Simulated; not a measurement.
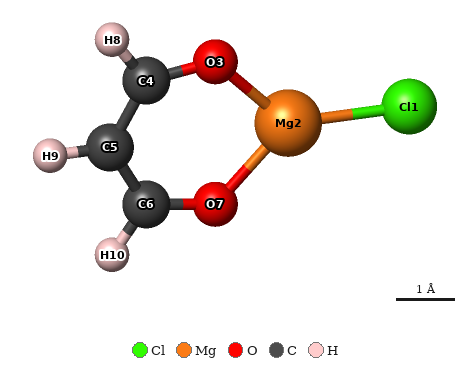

Fig. 1: The structure as given in the input (ball-and-stick view, seen at an oblique angle; atoms are numbered from 1 in the order of the input). Sticks mark near contacts.

# Run report: C3H3ClMgO2, molecular dynamics

The run: molecular dynamics of C3H3ClMgO2, SMILES [Cl][Mg-]1[O]C=CC=[O+]1. Method and program: RKS revPBE-d4/6-31G*.

The geometry comes from this level: PBE0-D4/def2-TZVP. Figures and captions count atoms from 1; the log counts them from 0 in places.

## Input file
```yaml
crystal:
  periodic: [false, false, false]
  atoms:
    - {symbol: Cl, position_ang: [1.607436, -3.748832, -0.752984]}
    - {symbol: Mg, position_ang: [0.762027, -1.768771, -0.353968]}
    - {symbol: O, position_ang: [-0.822921, -1.174642, 0.578231]}
    - {symbol: C, position_ang: [-1.165377, 0.033360, 0.714574]}
    - {symbol: C, position_ang: [-0.485482, 1.150379, 0.232437]}
    - {symbol: C, position_ang: [0.704502, 1.074250, -0.489085]}
    - {symbol: O, position_ang: [1.327928, 0.022651, -0.806283]}
    - {symbol: H, position_ang: [-2.094511, 0.212120, 1.270876]}
    - {symbol: H, position_ang: [-0.903563, 2.128382, 0.428708]}
    - {symbol: H, position_ang: [1.153060, 2.019905, -0.819604]}
basis:
  gaussian: {orbitals: "6-31G*"}
hamiltonian: {xc: {name: revPBE}, dispersion: d4}
md: {timestep: 2 fs, n_steps: 20, ensemble: nvt_langevin, temperature: 500, initial_velocities: maxwell_boltzmann, friction: 0.01, seed: 700}
```

Launched with:
```bash
dft run in.yaml --threads 4 --pin off --events-out ev --progress --plain --max-ram 11315MiB
```

## What the program printed
```
Functional definition: revPBE
  name "revPBE"
  cite "Zhang & Yang, Phys. Rev. Lett. 80, 890 (1998) doi:10.1103/PhysRevLett.80.890"
  cite "Perdew, Burke & Ernzerhof, Phys. Rev. Lett. 77, 3865 (1996) doi:10.1103/PhysRevLett.77.3865"
  parameter kappa = 1.245
  parameter beta = 0.06672455060314922
  exchange = pbe_x(kappa = kappa, mu = beta*pi^2/3)
  correlation = pbe_c(beta = beta)
1324 factors; their error is unknown
mean field evaluation 1: about -25209.6672 eV, gradient 6.6e1 eV
mean field evaluation 2: about -25189.0266 eV, gradient 1.2e2 eV
mean field evaluation 4: about -25218.4699 eV, gradient 7.4e0 eV
mean field evaluation 8: about -25218.5980 eV, gradient 1.4e-1 eV
mean field evaluation 16: about -25218.5006 eV, gradient 2.1e-3 eV
mean field -25218.50059901 eV, -926.7628032999 hartree, gradient 4.9e-5 eV, S^2 0.000000; 0 other end points of the search recorded, 0 dependent functions left out
the calculation of the forces begins
reference -25218.50066026 eV, -926.7628055508 hartree; 33, 33 occupied and 86, 86 virtual orbitals, 1324 factors
md step     0: t =     0.00 fs  T =   450.0 K  F+E_penalty+E_count = -25219.26898323 eV  E_kin = 0.581670 eV  (31 SCF iters)
these checks for a lower state are left out or cut short: starts, cluster_reference, orbital_swaps, neighbouring_geometries, increment
1324 factors; their error is unknown
mean field -25218.31552310 eV, -926.7560018856 hartree, gradient 2.1e-5 eV, S^2 0.000000; 0 other end points of the search recorded, 0 dependent functions left out
[... from here on the field's lines of each further geometry are left out, up to the last ...]
md step     1: t =     2.00 fs  T =   319.7 K  F+E_penalty+E_count = -25219.08556617 eV  E_kin = 0.413198 eV  (33 SCF iters, 69 dispersion substeps)
md step     2: t =     4.00 fs  T =   269.2 K  F+E_penalty+E_count = -25219.05018648 eV  E_kin = 0.348018 eV  (33 SCF iters, 69 dispersion substeps)
md step     3: t =     6.00 fs  T =   173.0 K  F+E_penalty+E_count = -25218.93693515 eV  E_kin = 0.223661 eV  (34 SCF iters, 69 dispersion substeps)
md step     4: t =     8.00 fs  T =   248.6 K  F+E_penalty+E_count = -25219.01352358 eV  E_kin = 0.321332 eV  (34 SCF iters, 69 dispersion substeps)
md step     5: t =    10.00 fs  T =   395.6 K  F+E_penalty+E_count = -25219.17265662 eV  E_kin = 0.511393 eV  (34 SCF iters, 69 dispersion substeps)
md step     6: t =    12.00 fs  T =   387.6 K  F+E_penalty+E_count = -25219.02525227 eV  E_kin = 0.501075 eV  (34 SCF iters, 69 dispersion substeps)
md step     7: t =    14.00 fs  T =   408.4 K  F+E_penalty+E_count = -25219.12967891 eV  E_kin = 0.527938 eV  (35 SCF iters, 69 dispersion substeps)
md step     8: t =    16.00 fs  T =   341.2 K  F+E_penalty+E_count = -25218.98918763 eV  E_kin = 0.441036 eV  (33 SCF iters, 69 dispersion substeps)
md step     9: t =    18.00 fs  T =   252.6 K  F+E_penalty+E_count = -25218.88914119 eV  E_kin = 0.326575 eV  (34 SCF iters, 69 dispersion substeps)
md step    10: t =    20.00 fs  T =   362.2 K  F+E_penalty+E_count = -25219.03208215 eV  E_kin = 0.468132 eV  (34 SCF iters, 69 dispersion substeps)
md step    11: t =    22.00 fs  T =   320.0 K  F+E_penalty+E_count = -25218.95710694 eV  E_kin = 0.413634 eV  (35 SCF iters, 69 dispersion substeps)
md step    12: t =    24.00 fs  T =   352.6 K  F+E_penalty+E_count = -25219.06363182 eV  E_kin = 0.455739 eV  (34 SCF iters, 69 dispersion substeps)
md step    13: t =    26.00 fs  T =   375.4 K  F+E_penalty+E_count = -25219.06882335 eV  E_kin = 0.485180 eV  (33 SCF iters, 69 dispersion substeps)
md step    14: t =    28.00 fs  T =   275.4 K  F+E_penalty+E_count = -25218.93357050 eV  E_kin = 0.356031 eV  (34 SCF iters, 69 dispersion substeps)
md step    15: t =    30.00 fs  T =   330.4 K  F+E_penalty+E_count = -25219.03490963 eV  E_kin = 0.427097 eV  (34 SCF iters, 69 dispersion substeps)
md step    16: t =    32.00 fs  T =   323.4 K  F+E_penalty+E_count = -25219.01016165 eV  E_kin = 0.417965 eV  (34 SCF iters, 69 dispersion substeps)
md step    17: t =    34.00 fs  T =   341.6 K  F+E_penalty+E_count = -25219.01431558 eV  E_kin = 0.441499 eV  (34 SCF iters, 69 dispersion substeps)
md step    18: t =    36.00 fs  T =   361.7 K  F+E_penalty+E_count = -25219.01504549 eV  E_kin = 0.467582 eV  (32 SCF iters, 69 dispersion substeps)
md step    19: t =    38.00 fs  T =   313.4 K  F+E_penalty+E_count = -25218.90196923 eV  E_kin = 0.405133 eV  (34 SCF iters, 69 dispersion substeps)
the calculation of the forces begins
reference -25218.23394135 eV, -926.7530038116 hartree; 33, 33 occupied and 86, 86 virtual orbitals, 1324 factors
1324 factors; their error is unknown
mean field evaluation 192: about -25218.3332 eV, gradient 1.0e-1 eV
mean field -25218.23387916 eV, -926.7530015261 hartree, gradient 1.7e-5 eV, S^2 0.000000; 1 other end points of the search recorded, 0 dependent functions left out
the calculation of the forces begins
reference -25218.23394135 eV, -926.7530038116 hartree; 33, 33 occupied and 86, 86 virtual orbitals, 1324 factors
md step    20: t =    40.00 fs  T =   377.3 K  F+E_penalty+E_count = -25218.98039314 eV  E_kin = 0.487738 eV  (32 SCF iters, 69 dispersion substeps)
```

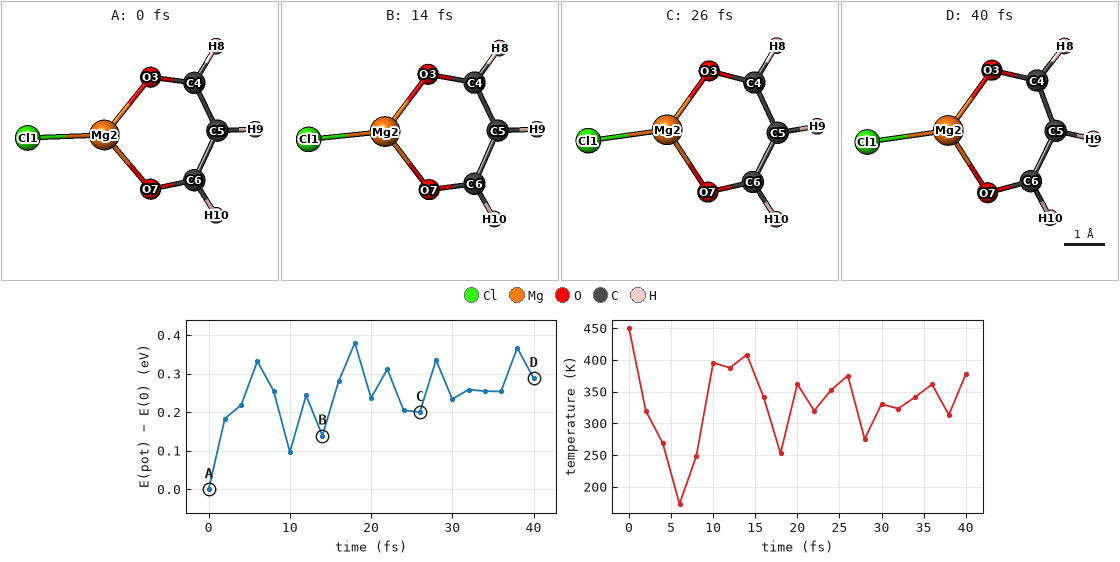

Fig. 2: Frames of the molecular dynamics (ball-and-stick, seen at a tilt) above the curves, on which the letters mark them. The trajectory kept here has 21 frames over 40 fs. The temperature starts at 450 K, ranges from 173 to 450 K and averages 339 K over the second half. The potential energy ends 0.289 eV above its first value. After an unweighted best fit of the last frame on the first, the root-mean-square displacement is 0.15 Å.

```
Total energy: -25218.98045533 eV, -926.7804376946 hartree
Atom 0 at     1.656010    -3.655104    -0.805725 Å, force    -0.203457     0.267618     0.188798 eV/Å
Atom 1 at     0.650123    -1.706801    -0.238827 Å, force     0.204348    -0.504778    -0.315930 eV/Å
Atom 2 at    -1.056168    -1.140203     0.598802 Å, force     0.073143     0.110896     0.248952 eV/Å
Atom 3 at    -1.300139     0.126103     0.699622 Å, force    -1.138653     0.292969     0.348591 eV/Å
Atom 4 at    -0.543931     1.141394     0.128031 Å, force     1.311352     1.237958    -0.620596 eV/Å
Atom 5 at     0.647313     1.039328    -0.649835 Å, force    -0.245295     1.901491    -1.423069 eV/Å
Atom 6 at     1.337542     0.023524    -0.962063 Å, force     0.174897    -0.999816     0.335050 eV/Å
Atom 7 at    -2.259293     0.482324     1.239127 Å, force     1.022053    -0.778414    -0.488655 eV/Å
Atom 8 at    -0.790942     2.204828     0.181511 Å, force    -0.738198    -0.132992     0.465598 eV/Å
Atom 9 at     0.972036     2.029765    -1.224687 Å, force    -0.460189    -1.394932     1.261259 eV/Å
Dipole moment:    -0.494443     1.066960     0.330984 e Å
```

## Trajectory as extended XYZ (Å, eV, eV/Å), 10 of the 21 frames kept, from step=0 to step=20
```
10
Properties=species:S:1:pos:R:3:forces:R:3 step=0 time_fs=0.0 energy=-25219.26898 temperature=450.0
Cl    1.6074   -3.7488   -0.7530    0.1764  -0.4131  -0.0831
Mg    0.7620   -1.7688   -0.3540    0.0410  -0.0960  -0.0192
O    -0.8229   -1.1746    0.5782    0.0584  -1.4929   0.0542
C    -1.1654    0.0334    0.7146   -0.4999   0.8510   0.2538
C    -0.4855    1.1504    0.2324   -0.1572   0.3680   0.0738
C     0.7045    1.0742   -0.4891   -0.2801   0.9732   0.1124
O     1.3279    0.0227   -0.8063    0.9951  -0.9715  -0.5488
H    -2.0945    0.2121    1.2709   -0.3509   0.0624   0.2105
H    -0.9036    2.1284    0.4287   -0.1558   0.3647   0.0733
H     1.1531    2.0199   -0.8196    0.1730   0.3542  -0.1268
10
Properties=species:S:1:pos:R:3:forces:R:3 step=2 time_fs=4.0 energy=-25219.05019 temperature=269.2
Cl    1.6096   -3.7345   -0.7558    0.2341  -0.5804  -0.0965
Mg    0.7502   -1.7799   -0.3289    0.3200   0.2366  -0.2644
O    -0.8313   -1.1950    0.5724   -0.5732   0.0360   0.4277
C    -1.1661    0.0315    0.7352    0.8473   0.7079  -0.7619
C    -0.4459    1.1640    0.1921   -4.1281  -0.4792   3.1013
C     0.6919    1.0945   -0.4769    2.7381  -0.9102  -2.3374
O     1.3143    0.0155   -0.8285    0.4943   0.2107  -0.1033
H    -2.0853    0.1900    1.3102   -0.2614   0.2656   0.1675
H    -0.7993    2.1648    0.4297   -0.3934   0.1047   0.0929
H     1.0646    2.0480   -0.8489    0.7224   0.4083  -0.2260
10
Properties=species:S:1:pos:R:3:forces:R:3 step=4 time_fs=8.0 energy=-25219.01352 temperature=248.6
Cl    1.6096   -3.7209   -0.7612    0.3128  -0.7171  -0.1292
Mg    0.7386   -1.7904   -0.3090    0.3332   0.4490  -0.3252
O    -0.8445   -1.2150    0.5714   -0.8863   1.3497   0.5844
C    -1.1641    0.0414    0.7389   -0.0032  -0.3378  -0.0897
C    -0.4516    1.1662    0.1940   -2.9852   0.4742   2.5509
C     0.7023    1.1072   -0.4970    2.3447   0.3171  -2.6734
O     1.3037    0.0138   -0.8516    0.3392   0.7335   0.0465
H    -2.1058    0.2051    1.3592    0.8310   0.0845  -0.5901
H    -0.7886    2.1976    0.4444   -0.2200  -0.6970  -0.0528
H     1.0783    2.1377   -0.9264   -0.0661  -1.6561   0.6785
10
Properties=species:S:1:pos:R:3:forces:R:3 step=7 time_fs=14.0 energy=-25219.12968 temperature=408.4
Cl    1.6192   -3.6929   -0.7747    0.4168  -0.8547  -0.1762
Mg    0.7219   -1.8007   -0.2723    0.0669   0.7890  -0.2660
O    -0.8833   -1.2273    0.5764   -0.7003   1.3851   0.4455
C    -1.1698    0.0510    0.7262    0.7737  -0.9240  -0.2369
C    -0.4895    1.1642    0.2297    1.7031   0.7908  -1.0869
C     0.7444    1.1270   -0.5735   -2.3674  -1.5250   1.2630
O     1.3025    0.0198   -0.8835    0.5201   0.0349  -0.1461
H    -2.0249    0.2997    1.3487   -0.6796  -0.2114   0.3071
H    -0.8933    2.1587    0.4603   -0.0196  -0.1457   0.0196
H     1.1771    2.0405   -0.9665    0.2862   0.6610  -0.1231
10
Properties=species:S:1:pos:R:3:forces:R:3 step=9 time_fs=18.0 energy=-25218.88914 temperature=252.6
Cl    1.6262   -3.6811   -0.7871    0.3532  -0.7137  -0.1314
Mg    0.7091   -1.7979   -0.2466    0.0985   0.6801  -0.3478
O    -0.9191   -1.2165    0.5749   -0.1423   0.1786   0.1455
C    -1.1568    0.0455    0.7055   -1.2577   0.4750   1.1988
C    -0.4901    1.1678    0.2264    1.6581   1.0846  -1.3356
C     0.7456    1.1143   -0.6109   -1.2199   1.8687   0.7761
O     1.3102    0.0238   -0.9084    0.3985  -0.6191  -0.1318
H    -2.0480    0.3512    1.3689    0.6729  -0.7232  -0.6868
H    -0.9889    2.1273    0.5084    0.7224  -0.4392  -0.4202
H     1.2802    2.1174   -1.0292   -1.2836  -1.7918   0.9331
10
Properties=species:S:1:pos:R:3:forces:R:3 step=11 time_fs=22.0 energy=-25218.95711 temperature=320.0
Cl    1.6328   -3.6752   -0.7995    0.2355  -0.5211  -0.0491
Mg    0.7009   -1.7872   -0.2277    0.2121   0.6193  -0.4936
O    -0.9565   -1.2071    0.5736    0.3271  -0.8139  -0.0109
C    -1.1693    0.0412    0.7003    0.3761   1.6055  -0.3608
C    -0.4768    1.1860    0.2018    1.3039  -2.0744  -0.9760
C     0.7234    1.1153   -0.6357   -2.5772  -2.4693   2.2846
O     1.3248    0.0193   -0.9371   -0.1902  -0.3117   0.1906
H    -2.0391    0.3221    1.2844   -0.7760  -0.0423   0.4857
H    -1.0036    2.0631    0.4850    0.0198   1.4314  -0.0593
H     1.1737    1.9764   -0.9802    1.0690   2.5766  -1.0112
10
Properties=species:S:1:pos:R:3:forces:R:3 step=13 time_fs=26.0 energy=-25219.06882 temperature=375.4
Cl    1.6366   -3.6683   -0.8061    0.1427  -0.3729   0.0123
Mg    0.6900   -1.7738   -0.2222    0.3287   0.4329  -0.5690
O    -0.9907   -1.2121    0.5794    0.6843  -0.0252  -0.1302
C    -1.1838    0.0531    0.6946   -0.6731   0.7363  -0.0527
C    -0.4610    1.1862    0.1693   -1.8825  -0.5731   1.0614
C     0.6708    1.0914   -0.6403    1.8984   0.7367  -0.5703
O     1.3428    0.0148   -0.9587   -1.0677   0.4776   0.5804
H    -2.1257    0.2547    1.2577    0.2960   0.4465  -0.0692
H    -0.9907    2.1475    0.4330    0.9540  -0.6508  -0.5272
H     1.1442    2.0872   -1.0035   -0.6807  -1.2081   0.2646
10
Properties=species:S:1:pos:R:3:forces:R:3 step=16 time_fs=32.0 energy=-25219.01016 temperature=323.4
Cl    1.6450   -3.6601   -0.8116    0.0030  -0.1172   0.0873
Mg    0.6663   -1.7493   -0.2312    0.3972   0.1006  -0.5381
O    -1.0235   -1.2093    0.5891    0.5600   1.4730   0.0637
C    -1.2207    0.0884    0.7001   -1.0477  -0.7198  -0.4114
C    -0.4907    1.1779    0.1434   -0.5304  -1.7300   0.6460
C     0.6414    1.0684   -0.6515    0.8070  -2.6194   0.2943
O     1.3537    0.0158   -0.9733   -1.1456   0.5315   0.5935
H    -2.2080    0.2869    1.1827    0.4775   0.3898   0.0968
H    -0.8079    2.1882    0.2871   -0.6795   0.6696   0.3549
H     0.9756    1.9946   -0.9895    1.1584   2.0219  -1.1870
10
Properties=species:S:1:pos:R:3:forces:R:3 step=18 time_fs=36.0 energy=-25219.01505 temperature=361.7
Cl    1.6529   -3.6567   -0.8099   -0.1021   0.0911   0.1382
Mg    0.6557   -1.7293   -0.2359    0.3038  -0.2013  -0.4215
O    -1.0400   -1.1812    0.5926    0.3103   1.0818   0.1775
C    -1.2582    0.1094    0.7050   -0.0963  -0.7348  -0.7051
C    -0.5264    1.1551    0.1406    1.1688   1.2843  -0.4803
C     0.6458    1.0485   -0.6530    0.3474   0.7966  -0.7162
O     1.3482    0.0243   -0.9699   -0.4110  -0.2865   0.3925
H    -2.1946    0.3837    1.1710   -0.6431   0.0822   0.6357
H    -0.7210    2.2608    0.1981   -0.8746  -1.1213   0.5824
H     0.9615    2.0517   -1.1149   -0.0033  -0.9920   0.3967
10
Properties=species:S:1:pos:R:3:forces:R:3 step=20 time_fs=40.0 energy=-25218.98039 temperature=377.3
Cl    1.6560   -3.6551   -0.8057   -0.2035   0.2676   0.1888
Mg    0.6501   -1.7068   -0.2388    0.2043  -0.5048  -0.3159
O    -1.0562   -1.1402    0.5988    0.0731   0.1109   0.2490
C    -1.3001    0.1261    0.6996   -1.1387   0.2930   0.3486
C    -0.5439    1.1414    0.1280    1.3114   1.2380  -0.6206
C     0.6473    1.0393   -0.6498   -0.2453   1.9015  -1.4231
O     1.3375    0.0235   -0.9621    0.1749  -0.9998   0.3351
H    -2.2593    0.4823    1.2391    1.0221  -0.7784  -0.4887
H    -0.7909    2.2048    0.1815   -0.7382  -0.1330   0.4656
H     0.9720    2.0298   -1.2247   -0.4602  -1.3949   1.2613
```

## Summary

- outcome: finished
- mean temperature over the second half: 339 K
- trajectory: 20 steps, 40 fs
- ensemble: nvt_langevin
- temperature in the input: 500 K
- time step: 2 fs
- potential energy (last step): −25218.9805 eV
- mean-field energy (last step): −25218.2339 eV
- dispersion energy (last step): −0.7465 eV
- SCF solution under orbital rotations (last step): stable
- largest force (length of the vector) (last step): 2.388 eV/Å
- dipole moment (last step): 5.87 D
- hardware: 4 threads of Arm Neoverse V1, 23 GiB of memory available, shared host
- wall time: 39 s (CPU time 2.4 min)
- peak memory: 0.17 GiB

## Notes

So short a trajectory is not equilibrated. The logged temperature at the start can lie below the typed one, since it is counted over all degrees of freedom. The mean temperature stays far from the 500 K of the thermostat over the second half: the run isn't equilibrated.
